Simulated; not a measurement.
# AlSiH₂ (doublet): PBE, BLYP, r2SCAN, B97M-V, PBE0, B3LYP, wB97M-V over vertical spin and charge gaps, def2-QZVPP

Aim: run AlSiH₂ (doublet) with these functionals over vertical spin and charge gaps, and hold them against the top wave-function level at the same points.

Computed with an electronic-structure code, Gaussian basis. Level: def2-QZVPP, all electrons in the functionals.

The runs, in order: PBE, BLYP, r2SCAN, B97M-V, PBE0, B3LYP, wB97M-V, at charge 0, doublet; charge 0, quartet; charge 1, singlet; charge 1, triplet.

2 further runs of the same task are left out: 2 set aside as unsound or not needed.

## (1) The geometry

The geometry is a PBE0/def2-TZVP stationary point (not a proven minimum).

4 atoms, charge 0, spin multiplicity 2.

Atoms are counted from 1 here; the program's logs count them from 0.

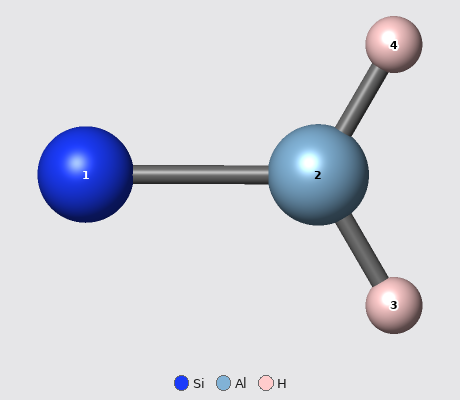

The geometry (silicon blue, aluminium light blue, hydrogen pink); atoms are numbered from 1 in the order of the file.

No dispersion term is added; B97M-V, wB97M-V hold VV10 nonlocal correlation. B3LYP takes the VWN-RPA correlation.

The geometry shown and the zero of energy belong to the point charge 0, doublet. The yardstick, UCCSD(T), and other wave-function levels (R restricted, U unrestricted, valence and pair active spaces) come from earlier runs.

## (2) PBE, charge 0, doublet

File in.yaml:

```yaml
crystal:
  periodic: [false, false, false]
  atoms:
    - {symbol: Si, position_ang: [0.000000, 0.000000, 1.274311]}
    - {symbol: Al, position_ang: [0.000000, 0.000000, -1.178752]}
    - {symbol: H, position_ang: [0.000000, -1.380606, -1.976865]}
    - {symbol: H, position_ang: [0.000000, 1.380606, -1.976865]}
basis:
  gaussian: {orbitals: "def2-QZVPP.json"}
magnetization: {spin_polarized: true, initial_magnetization: 1}
hamiltonian: {xc: {name: PBE}}
output: {orbitals: {seedname: orbitals}}
```

Launch:

```sh
$ dft run in.yaml --threads 1 --pin off --events-out ev --progress --plain --max-ram 2393MiB
```

Output:

```text
Functional definition: PBE
  name "PBE"
  cite "Perdew, Burke & Ernzerhof, Phys. Rev. Lett. 77, 3865 (1996) doi:10.1103/PhysRevLett.77.3865"
  parent pbe
  parameter kappa = 0.804
  parameter beta = 0.06672455060314922
  exchange = pbe_x(kappa = kappa, mu = beta*pi^2/3)
  correlation = pbe_c(beta = beta)
831 factors; their error is unknown
mean field evaluation 1: about -14495.4524 eV, gradient 1.2e1 eV
mean field evaluation 2: about -14489.7400 eV, gradient 2.4e1 eV
mean field evaluation 4: about -14496.9146 eV, gradient 1.7e0 eV
mean field evaluation 8: about -14496.9276 eV, gradient 4.5e-2 eV
mean field evaluation 16: about -14496.9220 eV, gradient 1.9e-5 eV
mean field evaluation 32: about -14495.4524 eV, gradient 1.2e1 eV
mean field evaluation 64: about -14495.8153 eV, gradient 9.3e-3 eV
mean field evaluation 96: about -14496.1776 eV, gradient 9.9e-2 eV
mean field evaluation 128: about -14496.6199 eV, gradient 4.6e0 eV
mean field evaluation 160: about -14496.8045 eV, gradient 2.3e0 eV
mean field -14496.92669574 eV, -532.7522296987 hartree, gradient 6.4e-6 eV, S^2 0.891386; 20 other end points of the search recorded, 0 dependent functions left out
reference -14496.92674368 eV, -532.7522314603 hartree; 15, 14 occupied and 185, 186 virtual orbitals, 831 factors
Total energy: -14496.92674368 eV, -532.7522314603 hartree
```

Wall time 49 s (1 thread of Arm Neoverse V2, shared host); peak memory 0.5 GiB.

From the report: ⟨S²⟩ of the determinant 0.891 (pure doublet: 0.75).

## (3) PBE, charge 0, quartet

Edit in.yaml of step 2 so:

```diff
@@ -9,3 +9,3 @@
   gaussian: {orbitals: "def2-QZVPP.json"}
-magnetization: {spin_polarized: true, initial_magnetization: 1}
+magnetization: {spin_polarized: true, initial_magnetization: 3}
 hamiltonian: {xc: {name: PBE}}
```

Launched as before.

Output:

```text
Functional definition: PBE
  name "PBE"
  cite "Perdew, Burke & Ernzerhof, Phys. Rev. Lett. 77, 3865 (1996) doi:10.1103/PhysRevLett.77.3865"
  parent pbe
  parameter kappa = 0.804
  parameter beta = 0.06672455060314922
  exchange = pbe_x(kappa = kappa, mu = beta*pi^2/3)
  correlation = pbe_c(beta = beta)
831 factors; their error is unknown
mean field evaluation 1: about -14495.3257 eV, gradient 1.2e1 eV
mean field evaluation 2: about -14494.9829 eV, gradient 1.3e1 eV
mean field evaluation 4: about -14496.5817 eV, gradient 8.7e-1 eV
mean field evaluation 8: about -14496.5794 eV, gradient 7.4e-2 eV
mean field evaluation 16: about -14496.5794 eV, gradient 2.1e-5 eV
mean field -14496.57938784 eV, -532.7394663686 hartree, gradient 2.1e-5 eV, S^2 3.751118; 0 other end points of the search recorded, 0 dependent functions left out
reference -14496.57943826 eV, -532.7394682215 hartree; 16, 13 occupied and 184, 187 virtual orbitals, 831 factors
Total energy: -14496.57943826 eV, -532.7394682215 hartree
```

It took 5 s on 1 thread of Arm Neoverse V2, shared host.

From the report: ⟨S²⟩ of the determinant 3.751 (pure quartet: 3.75).

From charge 0, doublet: +0.347 eV.

## (4) PBE, charge 1, singlet

Edit in.yaml of step 3 so:

```diff
@@ -9,3 +9,4 @@
   gaussian: {orbitals: "def2-QZVPP.json"}
-magnetization: {spin_polarized: true, initial_magnetization: 3}
+total_charge: 1
+magnetization: {spin_polarized: true, initial_magnetization: 0}
 hamiltonian: {xc: {name: PBE}}
```

The command is unchanged.

Output, shortened:

```text
Functional definition: PBE
  name "PBE"
  cite "Perdew, Burke & Ernzerhof, Phys. Rev. Lett. 77, 3865 (1996) doi:10.1103/PhysRevLett.77.3865"
  parent pbe
[...]
831 factors; their error is unknown
[...]
mean field -14488.95560773 eV, -532.4592976173 hartree, gradient 1.7e-5 eV, S^2 0.600638; 18 other end points of the search recorded, 0 dependent functions left out
reference -14488.95565593 eV, -532.4592993886 hartree; 14, 14 occupied and 186, 186 virtual orbitals, 831 factors
Total energy: -14488.95565593 eV, -532.4592993886 hartree
```

Wall time 39 s (1 thread of Arm Neoverse V2, shared host); peak memory 0.45 GiB.

From the report: ⟨S²⟩ of the determinant 0.601 (pure singlet: 0.00). The determinant is far from a pure spin state, so its energy mixes those of several spin states (harmless only where they are near-degenerate, as at dissociation).

From charge 0, doublet: +7.971 eV.

## (5) PBE, charge 1, triplet

Edit in.yaml of step 4 so:

```diff
@@ -10,3 +10,3 @@
 total_charge: 1
-magnetization: {spin_polarized: true, initial_magnetization: 0}
+magnetization: {spin_polarized: true, initial_magnetization: 2}
 hamiltonian: {xc: {name: PBE}}
```

The command is unchanged.

Output, shortened:

```text
Functional definition: PBE
  name "PBE"
  cite "Perdew, Burke & Ernzerhof, Phys. Rev. Lett. 77, 3865 (1996) doi:10.1103/PhysRevLett.77.3865"
  parent pbe
[...]
831 factors; their error is unknown
[...]
mean field -14488.77605501 eV, -532.4526991767 hartree, gradient 1.2e-5 eV, S^2 2.005100; 13 other end points of the search recorded, 0 dependent functions left out
reference -14488.77610507 eV, -532.4527010161 hartree; 15, 13 occupied and 185, 187 virtual orbitals, 831 factors
Total energy: -14488.77610507 eV, -532.4527010161 hartree
```

Run time: 29 s. Hardware: 1 thread of Arm Neoverse V2, shared host; peak memory 0.45 GiB.

From the report: ⟨S²⟩ of the determinant 2.005 (pure triplet: 2.00).

From charge 0, doublet: +8.151 eV.

## (6) BLYP, charge 0, doublet

Edit in.yaml of step 5 so:

```diff
@@ -9,5 +9,3 @@
   gaussian: {orbitals: "def2-QZVPP.json"}
-total_charge: 1
-magnetization: {spin_polarized: true, initial_magnetization: 2}
-hamiltonian: {xc: {name: PBE}}
-output: {orbitals: {seedname: orbitals}}
+magnetization: {spin_polarized: true, initial_magnetization: 1}
+hamiltonian: {xc: {name: BLYP}}
```

Same command.

Output, shortened:

```text
Functional definition: BLYP
  name "BLYP"
  cite "Becke, Phys. Rev. A 38, 3098 (1988) doi:10.1103/PhysRevA.38.3098"
  cite "Lee, Yang & Parr, Phys. Rev. B 37, 785 (1988) doi:10.1103/PhysRevB.37.785"
[...]
831 factors; their error is unknown
[...]
mean field -14505.00271293 eV, -533.0490178564 hartree, gradient 6.2e-6 eV, S^2 0.753369; 21 other end points of the search recorded, 0 dependent functions left out
reference -14505.00302688 eV, -533.0490293935 hartree; 15, 14 occupied and 185, 186 virtual orbitals, 831 factors
Total energy: -14505.00302688 eV, -533.0490293935 hartree
```

Wall time 47 s (1 thread of Arm Neoverse V2, shared host); peak memory 0.5 GiB.

From the report: ⟨S²⟩ of the determinant 0.753 (pure doublet: 0.75).

## (7) BLYP, charge 0, quartet

Edit in.yaml of step 6 so:

```diff
@@ -9,3 +9,3 @@
   gaussian: {orbitals: "def2-QZVPP.json"}
-magnetization: {spin_polarized: true, initial_magnetization: 1}
+magnetization: {spin_polarized: true, initial_magnetization: 3}
 hamiltonian: {xc: {name: BLYP}}
```

Launched as before.

Output:

```text
Functional definition: BLYP
  name "BLYP"
  cite "Becke, Phys. Rev. A 38, 3098 (1988) doi:10.1103/PhysRevA.38.3098"
  cite "Lee, Yang & Parr, Phys. Rev. B 37, 785 (1988) doi:10.1103/PhysRevB.37.785"
  parameter beta = 0.0042
  parameter a = 0.04918
  parameter b = 0.132
  parameter c = 0.2533
  parameter d = 0.349
  exchange = b88_x(beta = beta)
  correlation = lyp_c(a = a, b = b, c = c, d = d)
831 factors; their error is unknown
mean field evaluation 1: about -14503.0646 eV, gradient 1.3e1 eV
mean field evaluation 2: about -14502.9570 eV, gradient 1.2e1 eV
mean field evaluation 4: about -14504.4484 eV, gradient 9.4e-1 eV
mean field evaluation 8: about -14504.4465 eV, gradient 6.6e-2 eV
mean field evaluation 16: about -14504.4466 eV, gradient 1.3e-5 eV
mean field -14504.44655869 eV, -533.0285795648 hartree, gradient 1.3e-5 eV, S^2 3.751100; 0 other end points of the search recorded, 0 dependent functions left out
reference -14504.44687519 eV, -533.0285911961 hartree; 16, 13 occupied and 184, 187 virtual orbitals, 831 factors
Total energy: -14504.44687519 eV, -533.0285911961 hartree
```

Wall time 6.5 s (1 thread of Arm Neoverse V2, shared host).

From the report: ⟨S²⟩ of the determinant 3.751 (pure quartet: 3.75).

From charge 0, doublet: +0.556 eV.

## (8) BLYP, charge 1, singlet

Edit in.yaml of step 7 so:

```diff
@@ -9,3 +9,4 @@
   gaussian: {orbitals: "def2-QZVPP.json"}
-magnetization: {spin_polarized: true, initial_magnetization: 3}
+total_charge: 1
+magnetization: {spin_polarized: true, initial_magnetization: 0}
 hamiltonian: {xc: {name: BLYP}}
```

Same command.

Output, shortened:

```text
Functional definition: BLYP
  name "BLYP"
  cite "Becke, Phys. Rev. A 38, 3098 (1988) doi:10.1103/PhysRevA.38.3098"
  cite "Lee, Yang & Parr, Phys. Rev. B 37, 785 (1988) doi:10.1103/PhysRevB.37.785"
[...]
831 factors; their error is unknown
[...]
mean field -14497.22134863 eV, -532.7630579924 hartree, gradient 2.1e-5 eV, S^2 0.507756; 19 other end points of the search recorded, 0 dependent functions left out
reference -14497.22167789 eV, -532.7630700925 hartree; 14, 14 occupied and 186, 186 virtual orbitals, 831 factors
Total energy: -14497.22167789 eV, -532.7630700925 hartree
```

Run time: 47 s. Hardware: 1 thread of Arm Neoverse V2, shared host; peak memory 0.5 GiB.

From the report: ⟨S²⟩ of the determinant 0.508 (pure singlet: 0.00). The determinant is far from a pure spin state, so its energy mixes those of several spin states (harmless only where they are near-degenerate, as at dissociation).

From charge 0, doublet: +7.781 eV.

## (9) BLYP, charge 1, triplet

Edit in.yaml of step 8 so:

```diff
@@ -10,3 +10,3 @@
 total_charge: 1
-magnetization: {spin_polarized: true, initial_magnetization: 0}
+magnetization: {spin_polarized: true, initial_magnetization: 2}
 hamiltonian: {xc: {name: BLYP}}
```

The command is unchanged.

Output, shortened:

```text
Functional definition: BLYP
  name "BLYP"
  cite "Becke, Phys. Rev. A 38, 3098 (1988) doi:10.1103/PhysRevA.38.3098"
  cite "Lee, Yang & Parr, Phys. Rev. B 37, 785 (1988) doi:10.1103/PhysRevB.37.785"
[...]
831 factors; their error is unknown
[...]
mean field -14496.95032024 eV, -532.7530978829 hartree, gradient 9.6e-6 eV, S^2 2.003197; 10 other end points of the search recorded, 0 dependent functions left out
reference -14496.95064350 eV, -532.7531097626 hartree; 15, 13 occupied and 185, 187 virtual orbitals, 831 factors
Total energy: -14496.95064350 eV, -532.7531097626 hartree
```

Run time: 28 s. Hardware: 1 thread of Arm Neoverse V2, shared host; peak memory 0.49 GiB.

From the report: ⟨S²⟩ of the determinant 2.003 (pure triplet: 2.00).

From charge 0, doublet: +8.052 eV.

## (10) r2SCAN, charge 0, doublet

Edit in.yaml of step 9 so:

```diff
@@ -9,4 +9,3 @@
   gaussian: {orbitals: "def2-QZVPP.json"}
-total_charge: 1
-magnetization: {spin_polarized: true, initial_magnetization: 2}
-hamiltonian: {xc: {name: BLYP}}
+magnetization: {spin_polarized: true, initial_magnetization: 1}
+hamiltonian: {xc: {name: r2SCAN}}
```

The command is unchanged.

Output, shortened:

```text
Functional definition: r2SCAN
  name "r2SCAN"
  cite "Furness, Kaplan, Ning, Perdew & Sun, J. Phys. Chem. Lett. 11, 8208 (2020) doi:10.1021/acs.jpclett.0c02405"
  cite "Furness, Kaplan, Ning, Perdew & Sun, J. Phys. Chem. Lett. 11, 9248 (2020) doi:10.1021/acs.jpclett.0c03077"
  parent r2scan
[...]
831 factors; their error is unknown
[...]
mean field -14503.18492593 eV, -532.9822154162 hartree, gradient 1.6e-5 eV, S^2 1.218303; 18 other end points of the search recorded, 0 dependent functions left out
reference -14503.18494777 eV, -532.9822162188 hartree; 15, 14 occupied and 185, 186 virtual orbitals, 831 factors
Total energy: -14503.18494777 eV, -532.9822162188 hartree
```

Wall time 95 s (1 thread of Arm Neoverse V2, shared host); peak memory 0.54 GiB.

From the report: ⟨S²⟩ of the determinant 1.218 (pure doublet: 0.75).

## (11) r2SCAN, charge 0, quartet

Edit in.yaml of step 10 so:

```diff
@@ -9,3 +9,3 @@
   gaussian: {orbitals: "def2-QZVPP.json"}
-magnetization: {spin_polarized: true, initial_magnetization: 1}
+magnetization: {spin_polarized: true, initial_magnetization: 3}
 hamiltonian: {xc: {name: r2SCAN}}
```

Launched as before.

Output:

```text
Functional definition: r2SCAN
  name "r2SCAN"
  cite "Furness, Kaplan, Ning, Perdew & Sun, J. Phys. Chem. Lett. 11, 8208 (2020) doi:10.1021/acs.jpclett.0c02405"
  cite "Furness, Kaplan, Ning, Perdew & Sun, J. Phys. Chem. Lett. 11, 9248 (2020) doi:10.1021/acs.jpclett.0c03077"
  parent r2scan
  parameter k0 = 0.174
  parameter k1 = 0.065
  parameter a1 = 4.9479
  exchange = r2scan_x(k0 = k0, k1 = k1, a1 = a1)
  correlation = r2scan_c
831 factors; their error is unknown
mean field evaluation 1: about -14502.0191 eV, gradient 1.0e1 eV
mean field evaluation 2: about -14502.0443 eV, gradient 9.5e0 eV
mean field evaluation 4: about -14502.9299 eV, gradient 6.2e-1 eV
mean field evaluation 8: about -14502.9293 eV, gradient 7.9e-2 eV
mean field evaluation 16: about -14502.9294 eV, gradient 2.2e-5 eV
mean field -14502.92937410 eV, -532.9728240595 hartree, gradient 3.4e-5 eV, S^2 3.751999; 0 other end points of the search recorded, 0 dependent functions left out
reference -14502.92939551 eV, -532.9728248465 hartree; 16, 13 occupied and 184, 187 virtual orbitals, 831 factors
Total energy: -14502.92939551 eV, -532.9728248465 hartree
```

It took 11 s on 1 thread of Arm Neoverse V2, shared host; peak memory 0.27 GiB.

From the report: ⟨S²⟩ of the determinant 3.752 (pure quartet: 3.75).

From charge 0, doublet: +0.256 eV.

## (12) r2SCAN, charge 1, singlet

Edit in.yaml of step 11 so:

```diff
@@ -9,3 +9,4 @@
   gaussian: {orbitals: "def2-QZVPP.json"}
-magnetization: {spin_polarized: true, initial_magnetization: 3}
+total_charge: 1
+magnetization: {spin_polarized: true, initial_magnetization: 0}
 hamiltonian: {xc: {name: r2SCAN}}
```

Same command.

Output, shortened:

```text
Functional definition: r2SCAN
  name "r2SCAN"
  cite "Furness, Kaplan, Ning, Perdew & Sun, J. Phys. Chem. Lett. 11, 8208 (2020) doi:10.1021/acs.jpclett.0c02405"
  cite "Furness, Kaplan, Ning, Perdew & Sun, J. Phys. Chem. Lett. 11, 9248 (2020) doi:10.1021/acs.jpclett.0c03077"
  parent r2scan
[...]
831 factors; their error is unknown
[...]
mean field -14495.10870619 eV, -532.6854198150 hartree, gradient 1.6e-5 eV, S^2 0.747431; 16 other end points of the search recorded, 0 dependent functions left out
reference -14495.10872530 eV, -532.6854205170 hartree; 14, 14 occupied and 186, 186 virtual orbitals, 831 factors
Total energy: -14495.10872530 eV, -532.6854205170 hartree
```

Wall time 96 s (1 thread of Arm Neoverse V2, shared host); peak memory 0.54 GiB.

From the report: ⟨S²⟩ of the determinant 0.747 (pure singlet: 0.00). The determinant is far from a pure spin state, so its energy mixes those of several spin states (harmless only where they are near-degenerate, as at dissociation).

From charge 0, doublet: +8.076 eV.

## (13) r2SCAN, charge 1, triplet

Edit in.yaml of step 12 so:

```diff
@@ -10,3 +10,3 @@
 total_charge: 1
-magnetization: {spin_polarized: true, initial_magnetization: 0}
+magnetization: {spin_polarized: true, initial_magnetization: 2}
 hamiltonian: {xc: {name: r2SCAN}}
```

Same command.

Output, shortened:

```text
Functional definition: r2SCAN
  name "r2SCAN"
  cite "Furness, Kaplan, Ning, Perdew & Sun, J. Phys. Chem. Lett. 11, 8208 (2020) doi:10.1021/acs.jpclett.0c02405"
  cite "Furness, Kaplan, Ning, Perdew & Sun, J. Phys. Chem. Lett. 11, 9248 (2020) doi:10.1021/acs.jpclett.0c03077"
  parent r2scan
[...]
831 factors; their error is unknown
[...]
mean field -14494.98166185 eV, -532.6807510214 hartree, gradient 1.2e-5 eV, S^2 2.009218; 4 other end points of the search recorded, 0 dependent functions left out
reference -14494.98168149 eV, -532.6807517432 hartree; 15, 13 occupied and 185, 187 virtual orbitals, 831 factors
Total energy: -14494.98168149 eV, -532.6807517432 hartree
```

Run time: 24 s. Hardware: 1 thread of Arm Neoverse V2, shared host; peak memory 0.42 GiB.

From the report: ⟨S²⟩ of the determinant 2.009 (pure triplet: 2.00).

From charge 0, doublet: +8.203 eV.

## (14) B97M-V, charge 0, doublet

Edit in.yaml of step 13 so:

```diff
@@ -9,4 +9,3 @@
   gaussian: {orbitals: "def2-QZVPP.json"}
-total_charge: 1
-magnetization: {spin_polarized: true, initial_magnetization: 2}
-hamiltonian: {xc: {name: r2SCAN}}
+magnetization: {spin_polarized: true, initial_magnetization: 1}
+hamiltonian: {xc: {name: B97M-V}}
```

The command is unchanged.

Output, shortened:

```text
Functional definition: B97M-V
  name "B97M-V"
  cite "Mardirossian & Head-Gordon, J. Chem. Phys. 142, 074111 (2015) doi:10.1063/1.4907719"
  cite "Becke, J. Chem. Phys. 107, 8554 (1997) doi:10.1063/1.475007"
  cite "Vydrov & Van Voorhis, J. Chem. Phys. 133, 244103 (2010) doi:10.1063/1.3521275"
  # Of w^i u^j: cxij and so on, Table III.
[...]
  gx(w, u) = cx00 + cx01*u + cx02*u^2 + (cx10 + cx11*u)*w
  gss(w, u) = css00 + css02*u^2 + css10*w + (css32*w^3 + css42*w^4)*u^2
  gos(w, u) = cos00 + cos01*u + cos03*u^3 + cos10*w + cos32*w^3*u^2
[...]
      + integral(e_c_pw_mod_opposite_spin*gos(b97_w_opposite, b97_u_opposite)) + vv10(b, c)
831 factors; their error is unknown
[...]
mean field -14501.33652834 eV, -532.9142880575 hartree, gradient 7.0e-6 eV, S^2 0.754395; 15 other end points of the search recorded, 0 dependent functions left out
reference -14501.33659848 eV, -532.9142906350 hartree; 15, 14 occupied and 185, 186 virtual orbitals, 831 factors
Total energy: -14501.33659848 eV, -532.9142906350 hartree
```

Wall time 2.3 min (1 thread of Arm Neoverse V2, shared host); peak memory 0.63 GiB.

From the report: ⟨S²⟩ of the determinant 0.754 (pure doublet: 0.75).

## (15) B97M-V, charge 0, quartet

Edit in.yaml of step 14 so:

```diff
@@ -9,3 +9,3 @@
   gaussian: {orbitals: "def2-QZVPP.json"}
-magnetization: {spin_polarized: true, initial_magnetization: 1}
+magnetization: {spin_polarized: true, initial_magnetization: 3}
 hamiltonian: {xc: {name: B97M-V}}
```

Same command.

Output, shortened:

```text
Functional definition: B97M-V
  name "B97M-V"
  cite "Mardirossian & Head-Gordon, J. Chem. Phys. 142, 074111 (2015) doi:10.1063/1.4907719"
  cite "Becke, J. Chem. Phys. 107, 8554 (1997) doi:10.1063/1.475007"
  cite "Vydrov & Van Voorhis, J. Chem. Phys. 133, 244103 (2010) doi:10.1063/1.3521275"
  # Of w^i u^j: cxij and so on, Table III.
[...]
  gx(w, u) = cx00 + cx01*u + cx02*u^2 + (cx10 + cx11*u)*w
  gss(w, u) = css00 + css02*u^2 + css10*w + (css32*w^3 + css42*w^4)*u^2
  gos(w, u) = cos00 + cos01*u + cos03*u^3 + cos10*w + cos32*w^3*u^2
[...]
      + integral(e_c_pw_mod_opposite_spin*gos(b97_w_opposite, b97_u_opposite)) + vv10(b, c)
831 factors; their error is unknown
[...]
mean field -14500.91068219 eV, -532.8986385004 hartree, gradient 2.0e-5 eV, S^2 3.753106; 0 other end points of the search recorded, 0 dependent functions left out
reference -14500.91075462 eV, -532.8986411621 hartree; 16, 13 occupied and 184, 187 virtual orbitals, 831 factors
Total energy: -14500.91075462 eV, -532.8986411621 hartree
```

Run time: 15 s. Hardware: 1 thread of Arm Neoverse V2, shared host; peak memory 0.34 GiB.

From the report: ⟨S²⟩ of the determinant 3.753 (pure quartet: 3.75).

From charge 0, doublet: +0.426 eV.

## (16) B97M-V, charge 1, singlet

Edit in.yaml of step 15 so:

```diff
@@ -9,3 +9,4 @@
   gaussian: {orbitals: "def2-QZVPP.json"}
-magnetization: {spin_polarized: true, initial_magnetization: 3}
+total_charge: 1
+magnetization: {spin_polarized: true, initial_magnetization: 0}
 hamiltonian: {xc: {name: B97M-V}}
```

Same command.

Output, shortened:

```text
Functional definition: B97M-V
  name "B97M-V"
  cite "Mardirossian & Head-Gordon, J. Chem. Phys. 142, 074111 (2015) doi:10.1063/1.4907719"
  cite "Becke, J. Chem. Phys. 107, 8554 (1997) doi:10.1063/1.475007"
  cite "Vydrov & Van Voorhis, J. Chem. Phys. 133, 244103 (2010) doi:10.1063/1.3521275"
  # Of w^i u^j: cxij and so on, Table III.
[...]
  gx(w, u) = cx00 + cx01*u + cx02*u^2 + (cx10 + cx11*u)*w
  gss(w, u) = css00 + css02*u^2 + css10*w + (css32*w^3 + css42*w^4)*u^2
  gos(w, u) = cos00 + cos01*u + cos03*u^3 + cos10*w + cos32*w^3*u^2
[...]
      + integral(e_c_pw_mod_opposite_spin*gos(b97_w_opposite, b97_u_opposite)) + vv10(b, c)
831 factors; their error is unknown
[...]
mean field -14493.21249113 eV, -532.6157351966 hartree, gradient 8.2e-6 eV, S^2 0.387009; 17 other end points of the search recorded, 0 dependent functions left out
reference -14493.21256013 eV, -532.6157377326 hartree; 14, 14 occupied and 186, 186 virtual orbitals, 831 factors
Total energy: -14493.21256013 eV, -532.6157377326 hartree
```

It took 2.1 min on 1 thread of Arm Neoverse V2, shared host; peak memory 0.63 GiB.

From the report: ⟨S²⟩ of the determinant 0.387 (pure singlet: 0.00).

From charge 0, doublet: +8.124 eV.

(Part 1 of 2 ends here.)
